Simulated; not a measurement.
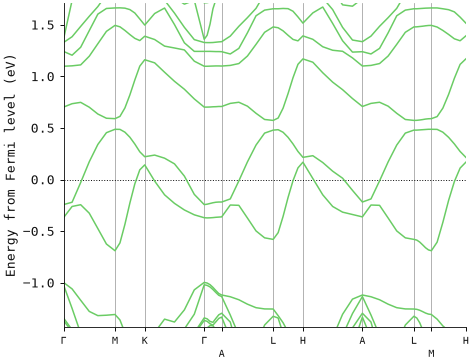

Band structure. Energies are counted from the Fermi level. The path runs straight from each named point to the next. The path has few k points, so lines between them are rough.

> Which Bravais lattice do the labels of the path belong to?

A hexagonal (primitive) lattice: the path Γ–M–K–Γ–A–L–H–A–L–M–H runs through the special points of its Brillouin zone.

Calculation on NaFe₂O₃, space group P-3m1, 6 atoms in the cell, a database entry, rescaled; a = 3.05 Å, b = 3.05 Å, c = 7.78 Å, α = 90.00°, β = 90.00°, γ = 120.00°.

Level of theory: DFT with r2SCAN, PAW plane waves, spin-orbit coupling, Ueff = 1.75 eV on Fe d, 7×7×3 k mesh, 500 eV cutoff, cold smearing of 0.026 eV.

> Metal, semiconductor or insulator?

A metal: bands cross the Fermi level along this path.

> By band count a gap could open at this filling. What closes it?

The last band that the electron count would fill rises to 0.17 eV above the Fermi level at H, leaving holes there, and the next band dips to 0.24 eV below it at Γ, holding electrons: an overlap of 0.41 eV, small enough to call it a semimetal.

> Which levels at M lie nearest to the Fermi level?

At M the nearest levels lie 0.69 eV below and 0.49 eV above the Fermi level.

The run is magnetic, with a net spin moment of 9.0 μB a cell, so time reversal doesn't pair the spinor levels. The cell is at −7 GPa in this functional.

Timing: the run behind this (6 atoms in its input) took 4.9 min on 2 threads (processor not recorded). The program was a development build.
